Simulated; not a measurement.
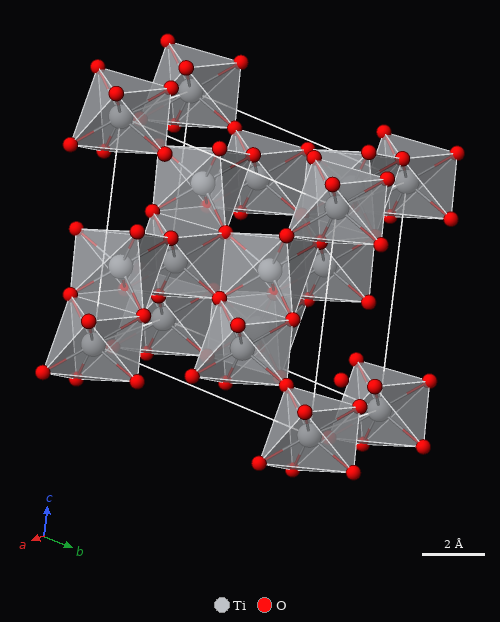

Figure 1. The structure (polyhedral view of the cell of the calculation, seen slightly off an axis; polyhedra are completed across the faces of the cell).

# Run report: TiO2, single-point calculation

- system: TiO2 (I4₁/amd, 30 atoms in the cell)
- method: DFT PBE, scalar-relativistic, plane waves, PAW, no spin polarisation

The structure derives from a Materials Project entry. It belongs to a series of runs on one base structure; here: the perfect crystal in a cell of 30 atoms.

**Input**
```yaml
crystal:
  lattice:
    - [-1.8995999942, -5.6987999826, 4.8488731938]
    - [-5.6987999826, 1.8995999942, -4.8488731938]
    - [5.6987999826, -1.8995999942, -4.8488731938]
  atoms:
    - { symbol: Ti, position: [0.4, 0.8, 0.6] }
    - { symbol: Ti, position: [0.0, 0.0, 0.0] }
    - { symbol: Ti, position: [0.2, 0.4, 0.8] }
    - { symbol: Ti, position: [0.8, 0.6, 0.2] }
    - { symbol: Ti, position: [0.6, 0.2, 0.4] }
    - { symbol: Ti, position: [0.5, 0.25, 0.75] }
    - { symbol: Ti, position: [0.1, 0.45, 0.15] }
    - { symbol: Ti, position: [0.3, 0.85, 0.95] }
    - { symbol: Ti, position: [0.9, 0.05, 0.35] }
    - { symbol: Ti, position: [0.7, 0.65, 0.55] }
    - { symbol: O, position: [0.5, 0.0435185418, 0.5435185418] }
    - { symbol: O, position: [0.1, 0.2435185418, 0.9435185418] }
    - { symbol: O, position: [0.3, 0.6435185418, 0.7435185418] }
    - { symbol: O, position: [0.9, 0.8435185418, 0.1435185418] }
    - { symbol: O, position: [0.7, 0.4435185418, 0.3435185418] }
    - { symbol: O, position: [0.4, 0.5935185418, 0.3935185418] }
    - { symbol: O, position: [1.0, 0.7935185418, 0.7935185418] }
    - { symbol: O, position: [0.2, 0.1935185418, 0.5935185418] }
    - { symbol: O, position: [0.8, 0.3935185418, 0.9935185418] }
    - { symbol: O, position: [0.6, 0.9935185418, 0.1935185418] }
    - { symbol: O, position: [0.5, 0.4564814582, 0.9564814582] }
    - { symbol: O, position: [0.1, 0.6564814582, 0.3564814582] }
    - { symbol: O, position: [0.3, 0.0564814582, 0.1564814582] }
    - { symbol: O, position: [0.9, 0.2564814582, 0.5564814582] }
    - { symbol: O, position: [0.7, 0.8564814582, 0.7564814582] }
    - { symbol: O, position: [0.4, 0.0064814582, 0.8064814582] }
    - { symbol: O, position: [1.0, 0.2064814582, 0.2064814582] }
    - { symbol: O, position: [0.2, 0.6064814582, 0.0064814582] }
    - { symbol: O, position: [0.8, 0.8064814582, 0.4064814582] }
    - { symbol: O, position: [0.6, 0.4064814582, 0.6064814582] }
basis:
  ecutwfc: 420
  xc_grid: 2
kpoints:
  mp_grid: { grid: [2, 2, 2], shift: [0.5, 0.5, 0.5] }
hamiltonian:
  xc: pbe
scf:
  occupations: { method: gaussian, width: 0.02 }
output:
  forces: true
  stress: true
  eigenvalues: true
```

Command:
```bash
dft run input.yaml --threads 8 --pin off --max-ram 16384MiB --backend cpu --events-out ev --progress --plain --runs-dir out
```

**The program's output**
```
Engine: dft, aarch64-unknown-linux-gnu
Pseudopotentials: kind: paw
Pseudopotential: Ti, paw, valence charge 12, recommended cutoff 420 eV (normal), Ti.paw
Pseudopotential: O, paw, valence charge 6, recommended cutoff 420 eV (normal), O.paw
Functional definition: PBE
  parameter kappa = 0.804
  parameter beta = 0.06672455060314922
  exchange = pbe_x(kappa = kappa, mu = beta*pi^2/3)
  correlation = pbe_c(beta = beta)
Crystal: 30 atoms, lattice volume = 349.941 Å³
Basis set: ecut = 420 eV, 6805 PW (Γ), exchange–correlation on 108×108×108 points (8 copies of the dense FFT grid, shifted against one another)
Bands: 150, of which v1, the nominal top of the filled ones, is band 120 counted from 1 (119 counted from 0)
Symmetry: 40 space group operations
Space group: I41/amd (ITA 141), of the structure as read, at distance tolerance 7.0e-5 Å
k-points: 3 of 8
Non-local potential: Ti, projectors of the file, l = 0: 3, l = 1: 2, l = 2: 3, l = 3: 1
Non-local potential: O, projectors of the file, l = 0: 2, l = 1: 2, l = 2: 1
PAW form: soft (Blöchl's): semilocal exchange-correlation on the pseudo side does not see the compensation charge
PAW one-centre angular grid: Ti, 590 points (default); XC on 64 Gauss nodes
PAW one-centre angular grid: O, 110 points (default); XC on 64 Gauss nodes
Initial density: superposition of atomic densities (neutral atoms: chi_scale 0, normalization atom), corrected by the library's trained network
Initial wavefunctions: pseudopotential atomic-orbital guess
Functional: x = pbe(κ = 0.804, μ = 0.2195149727645171), c = pbe(β = 0.06672455060314922)
SCF iter   1: F=—  HF=-36387.476735 eV  |F-HF|=—  |Δ(HF+E_count)|=         —  Δρ=3.28e-3  dr2=1.19e-2  ethr=1.77e-3  ⟨swp⟩=4.7  Hψ=1630  notcnv=0  defer=16
preconditioner: auto → Resta (q_TF=auto, 2.562 Å⁻¹)  ε∞=8.0  [insulator: Δε(μ)=2.326 eV  Ē_g=9.506 eV  σ=0.020 eV  W_gap=1.00  n_scr=102 (ndim 8)  ℏωp=25.1 eV  f_vac=0.108  D(μ)=0.00/eV (n_scr^D=0)  ε∞_Penn≈8.0]
SCF iter   2: F=—  HF=-36387.483486 eV  |F-HF|=—  |Δ(HF+E_count)|=   6.75e-3  Δρ=1.78e-3  dr2=3.67e-3  ethr=4.97e-6  ⟨swp⟩=2.0  Hψ=727  notcnv=0  defer=69
SCF iter   3: F=—  HF=-36387.486288 eV  |F-HF|=—  |Δ(HF+E_count)|=   2.80e-3  Δρ=8.83e-4  dr2=1.43e-3  ethr=1.53e-6  ⟨swp⟩=2.0  Hψ=597  notcnv=0  defer=36
automatic band count: iteration 3 solves 139 bands in place of 150: the levels show a gap, and the empty bands left out lie too high to hold charge; the band table lists the bands solved (type scf.n_extra_bands for more)
SCF iter   4: F=—  HF=-36387.487127 eV  |F-HF|=—  |Δ(HF+E_count)|=   8.39e-4  Δρ=1.41e-4  dr2=5.39e-5  ethr=5.98e-7  ⟨swp⟩=2.0  Hψ=555  notcnv=0  defer=36
SCF iter   5: F=—  HF=-36387.486920 eV  |F-HF|=—  |Δ(HF+E_count)|=   2.07e-4  Δρ=5.60e-5  dr2=8.44e-6  ethr=2.25e-8  ⟨swp⟩=2.0  Hψ=620  notcnv=0  defer=36
SCF iter   6: F=—  HF=-36387.486925 eV  |F-HF|=—  |Δ(HF+E_count)|=   4.93e-6  Δρ=1.27e-5  dr2=3.88e-7  ethr=3.52e-9  ⟨swp⟩=2.0  Hψ=601  notcnv=0  defer=36
SCF iter   7: F=-36387.486926 eV  HF=-36387.486926 eV  |F-HF|=2.19e-8  |Δ(HF+E_count)|=   9.81e-7  Δρ=3.29e-6  dr2=2.88e-8  ethr=4.17e-11  ⟨swp⟩=8.3  Hψ=1651  notcnv=0
SCF 1 converged in 7 iterations: F = -36387.486926 eV  dr2 = 2.88e-8
  greatest PAW one-centre occupation: 0.999 electrons in one spin orbital (limit 2), on the Ti atom at site 9 (counted from 0), in its partial waves of l = 0
```

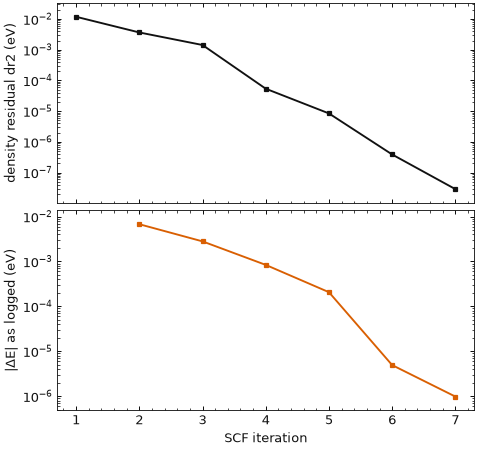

Figure 2. Convergence of the self-consistent field: density residual dr2 and size of the energy change against the SCF iteration. The residual falls at every step.

```
SCF converged after 7 iterations
Free energy (F): -36387.486926 eV
Harris-Foulkes:  -36387.486926 eV  (|F-HF|=2.19e-8)
Internal energy: -36387.486926 eV  (E = F + TS)
E sigma→0 (E₀):  -36387.486926 eV
Fermi energy:    8.031126 eV
--- Per-component energies (eV) ---
  E_band       = -2356.416351
  E_kinetic    = 6224.373546
  E_local      = -18080.330501  (includes V_loc(G=0)·N_el)
  E_nonlocal   = 981.821694
  E_hartree    = 7005.212937
  E_xc         = -2460.519512
  E_vxc        = -3115.629285  (∫ρ·V_xc dr)
  E_paw        = -13608.654825  (= ΣΔE_a)
  E_vpaw       = -2377.134653  (= ΣTr[D̂ρ^β])
  E_aug_tail   = 0.050776  (compensation charges beyond the density's cutoff)
  E_ewald      = -16449.441041
  E_smearing   = -0.000000  (= −TS)
  E_closure    = -0.000000  (closes the sum)
  Σ components = -36387.486926   (vs F -36387.486926, Δ=0.00e0)
--- Forces (eV/Å), atoms counted from 1 ---
  atom   1  Ti     0.00000000    -0.00000000    -0.00000000
  atom   2  Ti    -0.00000000    -0.00000000    -0.00000000
  atom   3  Ti     0.00000000    -0.00000000    -0.00000000
  atom   4  Ti    -0.00000000    -0.00000000    -0.00000000
  atom   5  Ti     0.00000000    -0.00000000    -0.00000000
  atom   6  Ti     0.00000000     0.00000000     0.00000000
  atom   7  Ti     0.00000000     0.00000000     0.00000000
  atom   8  Ti     0.00000000     0.00000000     0.00000000
  atom   9  Ti     0.00000000     0.00000000     0.00000000
  atom  10  Ti     0.00000000     0.00000000    -0.00000000
  atom  11  O      0.00000000    -0.00000000    -0.00170601
  atom  12  O      0.00000000     0.00000000    -0.00170601
  atom  13  O      0.00000000    -0.00000000    -0.00170601
  atom  14  O      0.00000000    -0.00000000    -0.00170601
  atom  15  O      0.00000000    -0.00000000    -0.00170601
  atom  16  O      0.00000000     0.00000000    -0.00170601
  atom  17  O      0.00000000     0.00000000    -0.00170601
  atom  18  O      0.00000000    -0.00000000    -0.00170601
  atom  19  O      0.00000000    -0.00000000    -0.00170601
  atom  20  O      0.00000000    -0.00000000    -0.00170601
  atom  21  O     -0.00000000    -0.00000000     0.00170601
  atom  22  O     -0.00000000     0.00000000     0.00170601
  atom  23  O     -0.00000000    -0.00000000     0.00170601
  atom  24  O     -0.00000000     0.00000000     0.00170601
  atom  25  O     -0.00000000    -0.00000000     0.00170601
  atom  26  O      0.00000000     0.00000000     0.00170601
  atom  27  O     -0.00000000     0.00000000     0.00170601
  atom  28  O      0.00000000     0.00000000     0.00170601
  atom  29  O     -0.00000000     0.00000000     0.00170601
  atom  30  O      0.00000000     0.00000000     0.00170601
  max |Σ_I F_I| component: 5.88e-25 eV/Å
--- Stress (GPa, compression-positive) ---
        0.007603       0.000000       0.000000
       -0.000000       0.007603      -0.000000
        0.000000      -0.000000       0.040280
  P = ⅓ Tr σ = 0.0185 GPa (0.185 kbar)
--- Band table (eV) ---
  k-point 0: bands = ["-49.4180", "-49.4180", "-49.4180", "-49.4180", "-49.4012", "-49.4012", "-49.3891", "-49.3891", "-49.3891", "-49.3891", "-25.8331", "-25.8331", "-25.8331", "-25.8331", "-25.8326", "-25.8326", "-25.7428", "-25.7428", "-25.7428", "-25.7428", "-25.7004", "-25.7004", "-25.6714", "-25.6714", "-25.6714", "-25.6714", "-25.6221", "-25.6221", "-25.6221", "-25.6221", "-25.5799", "-25.5799", "-25.5799", "-25.5799", "-25.5508", "-25.5508", "-25.5424", "-25.5424", "-25.5424", "-25.5424", "-10.1028", "-10.1028", "-10.1028", "-10.1028", "-9.3978", "-9.3978", "-9.3978", "-9.3978", "-9.3478", "-9.3478", "-9.3478", "-9.3478", "-9.2608", "-9.2608", "-9.0630", "-9.0630", "-9.0630", "-9.0630", "-8.9542", "-8.9542", "2.4453", "2.4453", "2.4453", "2.4453", "2.7719", "2.7719", "2.8134", "2.8134", "3.0926", "3.0926", "3.0926", "3.0926", "3.2921", "3.2921", "3.3231", "3.3231", "3.3231", "3.3231", "3.5274", "3.5274", "3.5274", "3.5274", "4.1109", "4.1109", "4.1825", "4.1825", "4.1825", "4.1825", "4.5565", "4.5565", "4.5565", "4.5565", "4.9802", "4.9802", "4.9802", "4.9802", "5.3988", "5.3988", "5.3988", "5.3988", "5.4246", "5.4246", "5.5616", "5.5616", "5.5616", "5.5616", "5.9801", "5.9801", "5.9801", "5.9801", "6.3219", "6.3219", "6.3219", "6.3219", "6.5273", "6.5273", "6.5273", "6.5273", "6.7308", "6.7308", "9.9359", "9.9359", "9.9359", "9.9359", "10.1780", "10.1780", "10.1780", "10.1780", "10.3774", "10.3774", "10.3774", "10.3774", "10.4299", "10.4299", "10.4673", "10.4673", "10.5960", "10.5960", "10.5960"]
  k-point 1: bands = ["-49.4269", "-49.4160", "-49.4136", "-49.4060", "-49.4056", "-49.4024", "-49.3984", "-49.3904", "-49.3902", "-49.3814", "-25.8680", "-25.8566", "-25.8503", "-25.8260", "-25.7985", "-25.7798", "-25.7587", "-25.7568", "-25.7300", "-25.6962", "-25.6958", "-25.6906", "-25.6797", "-25.6705", "-25.6682", "-25.6633", "-25.6620", "-25.6525", "-25.6422", "-25.6155", "-25.5916", "-25.5796", "-25.5785", "-25.5720", "-25.5682", "-25.5640", "-25.5477", "-25.5360", "-25.5242", "-25.5117", "-10.3663", "-10.0561", "-9.9476", "-9.7920", "-9.7155", "-9.5553", "-9.4407", "-9.3911", "-9.3434", "-9.3128", "-9.3128", "-9.2327", "-9.1832", "-9.1195", "-9.1126", "-9.0924", "-9.0725", "-9.0503", "-9.0311", "-8.9497", "2.3877", "2.4252", "2.4688", "2.6315", "2.6449", "2.6712", "2.7153", "2.8490", "2.8949", "3.0627", "3.0639", "3.0715", "3.2463", "3.3093", "3.3241", "3.4417", "3.4558", "3.4634", "3.5680", "3.6425", "3.6754", "3.9513", "3.9689", "4.0457", "4.0462", "4.2617", "4.2640", "4.3271", "4.4127", "4.4396", "4.5449", "4.5999", "4.7199", "4.8936", "4.9387", "4.9734", "5.0434", "5.0623", "5.1600", "5.1682", "5.5230", "5.6360", "5.6716", "5.6948", "5.8349", "5.8785", "5.9011", "5.9504", "6.0171", "6.1311", "6.1391", "6.2086", "6.2755", "6.3931", "6.4038", "6.4375", "6.6875", "6.7114", "6.7995", "6.8718", "9.7716", "9.8882", "9.9384", "9.9604", "10.0210", "10.0853", "10.1331", "10.2160", "10.2397", "10.3188", "10.3232", "10.4003", "10.4118", "10.4571", "10.4677", "10.4832", "10.5518", "10.5625", "10.5855"]
  k-point 2: bands = ["-49.4233", "-49.4138", "-49.4138", "-49.4138", "-49.4138", "-49.3914", "-49.3914", "-49.3914", "-49.3914", "-49.3867", "-25.8401", "-25.8401", "-25.8401", "-25.8401", "-25.8201", "-25.7750", "-25.7750", "-25.7750", "-25.7750", "-25.6874", "-25.6874", "-25.6874", "-25.6874", "-25.6664", "-25.6664", "-25.6469", "-25.6469", "-25.6469", "-25.6469", "-25.5813", "-25.5813", "-25.5756", "-25.5756", "-25.5756", "-25.5756", "-25.5690", "-25.5375", "-25.5375", "-25.5375", "-25.5375", "-10.4199", "-9.8607", "-9.8607", "-9.8607", "-9.8607", "-9.6664", "-9.4850", "-9.2633", "-9.2633", "-9.2633", "-9.2633", "-9.1885", "-9.1885", "-9.1885", "-9.1885", "-9.1868", "-9.0175", "-9.0175", "-9.0175", "-9.0175", "2.4392", "2.4392", "2.4392", "2.4392", "2.7664", "2.7664", "2.7664", "2.7664", "3.2342", "3.2342", "3.2434", "3.2482", "3.2482", "3.2482", "3.2482", "3.4048", "3.4224", "3.4224", "3.4224", "3.4224", "3.6803", "3.6803", "3.6803", "3.6803", "4.1617", "4.1617", "4.1617", "4.1617", "4.5876", "4.5876", "4.5876", "4.5876", "4.9944", "4.9944", "5.0641", "5.0641", "5.0641", "5.0641", "5.3280", "5.3280", "5.3280", "5.3280", "5.3884", "5.8920", "5.9184", "5.9184", "5.9393", "5.9393", "5.9393", "5.9393", "6.3804", "6.3804", "6.3804", "6.3804", "6.6110", "6.6110", "6.6110", "6.6110", "6.7617", "6.7617", "9.1903", "9.6623", "10.0044", "10.0044", "10.0044", "10.0044", "10.1373", "10.1373", "10.1373", "10.1373", "10.4741", "10.4741", "10.4741", "10.4741", "10.5867", "10.5867", "10.5867", "10.5867", "10.7525"]
```

**Summary**

- outcome: converged
- space group (tolerance 0.01 Å): I4₁/amd (141)
- electrons treated: 240
- free energy: −36387.4869 eV
- Fermi energy: 8.031 eV
- gap on the k-point mesh: 2.32 eV
- pressure: 0.02 GPa
- largest force (length of the vector): 0.002 eV/Å
- hardware: 8 threads of Arm Neoverse V1, 24 GiB of memory available, shared host
- wall time: 2 s (CPU time 14 s)
- peak memory: 1 GiB
